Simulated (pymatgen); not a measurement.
# LiMnVO₄ seen with X-rays and with neutrons

LiMnVO₄, orthorhombic, space group Imma (No. 74); a = 5.990 Å, b = 6.175 Å and c = 8.399 Å (computed by DFT). Both patterns were computed from this one structure by kinematic theory, for Cu Kα radiation (1.5418 Å) and neutrons of 2.52 Å (nuclear scattering alone). The axis d doesn’t depend on the wavelength, so lines of the same planes stand at the same place.

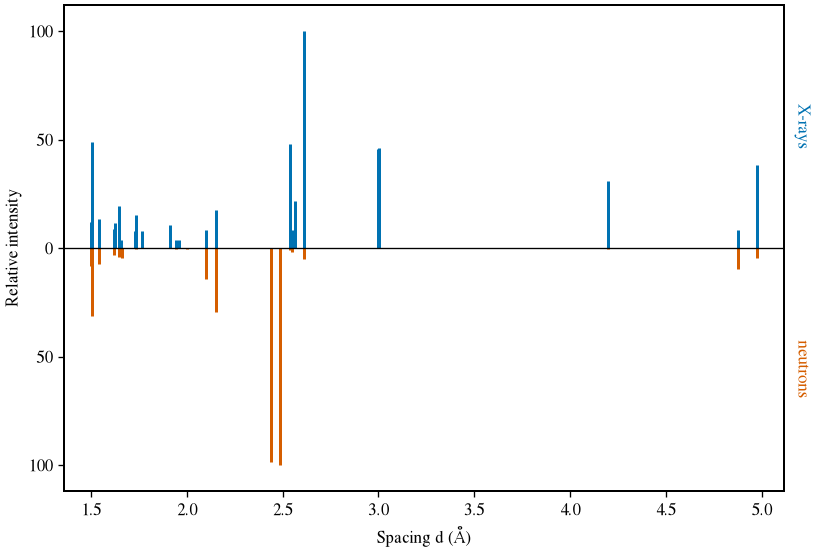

In the range that both cover, (121) (d = 2.609 Å) is the strongest line with X-rays and (022) (d = 2.487 Å) with neutrons. (121) goes from 100 % with X-rays to 5 % with neutrons. X-rays scatter from electrons, so Mn with 25 of them outweighs Li with 3, and the atoms' scattering falls off towards small d. Neutrons scatter from nuclei, without such a fall-off, and with scattering lengths that have nothing to do with the number of electrons: −3.7 fm for Mn, −0.4 fm for V, 5.8 fm for O and −1.9 fm for Li. The negative sign of Mn, V and Li means a phase opposite to that of the other nuclei. The X-ray pattern was computed with B factors of 0.3 to 0.6 Å², the neutron pattern with B factors of 1.8 to 2.9 Å². Both patterns are scaled to their strongest line in the range shown, and some weak lines are left out. The structure is taken as given: this run doesn't tell whether it is the form that the compound takes at room conditions.

Run times and hardware (pymatgen, LiMnVO4), all on 1 thread of Intel Xeon 6975P-C (Granite Rapids), shared host:

| run | wall time |
| --- | --- |
| X-ray powder pattern | 1.1 s |
| neutron powder pattern | 1.1 s |
